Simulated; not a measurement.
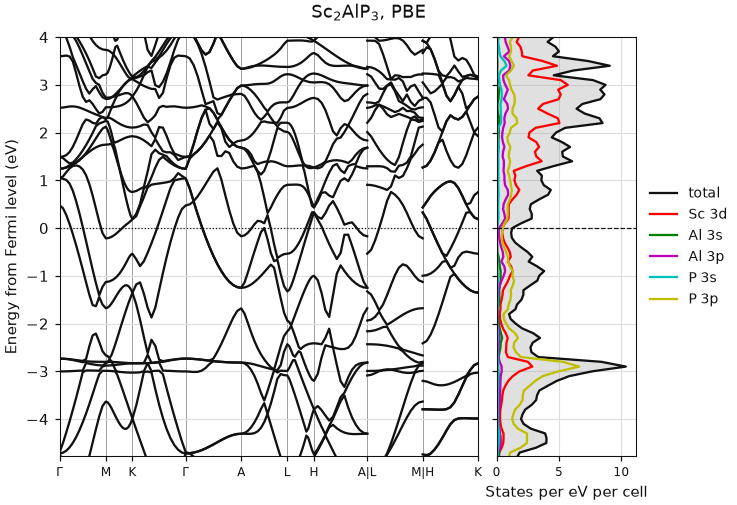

Band structure and density of states. Energies are counted from the Fermi level. The partial curves are projected on Löwdin-orthogonalised atomic shells.

System: Sc2AlP3, space group P6/mmm (No. 191), 6 atoms in the cell.

```cif
data_structure
_symmetry_space_group_name_H-M 'P6/mmm'
_symmetry_Int_Tables_number 191
_cell_length_a 5.6462
_cell_length_b 5.6462
_cell_length_c 4.0684
_cell_angle_alpha 90.000
_cell_angle_beta 90.000
_cell_angle_gamma 120.000
_cell_volume 112.32
loop_
_atom_site_label
_atom_site_type_symbol
_atom_site_symmetry_multiplicity
_atom_site_Wyckoff_symbol
_atom_site_fract_x
_atom_site_fract_y
_atom_site_fract_z
_atom_site_occupancy
Sc1 Sc 2 c 0.33333 0.66667 0.00000 1
Al1 Al 1 a 0.00000 0.00000 0.00000 1
P1 P 3 g 0.50000 0.00000 0.50000 1
```

Level of theory: DFT PBE, scalar-relativistic, plane waves, PAW, no spin polarisation, 12×12×10 k mesh.

### Does this material conduct, going by its bands?

A metal: 3 bands cross the Fermi level along this path.

### On which lines of the path do bands cross the Fermi level?

Bands cross the Fermi level on every line of the path.

### What carries the states at the Fermi level?

By projected weight, the states within 0.3 eV of the Fermi level are Sc 3d (40 %), P 3p (35 %) and Al 3p (20 %).

### Which levels at L lie nearest to the Fermi level?

At L the nearest levels lie 0.54 eV below and 0.91 eV above the Fermi level.

The structure is an invented one, so it need not be a known or stable phase.

The PBE single point behind this (6 atoms in its input) took 1.7 min of wall time on one thread of Intel Xeon at 2.7 GHz, with a peak memory of 0.75 GiB. Command: `dft run input.yaml --threads 1 --pin off --max-ram 2560MiB --backend cpu --events-out ev --progress --plain --runs-dir out`. The host was shared with other jobs. The program was a development build.
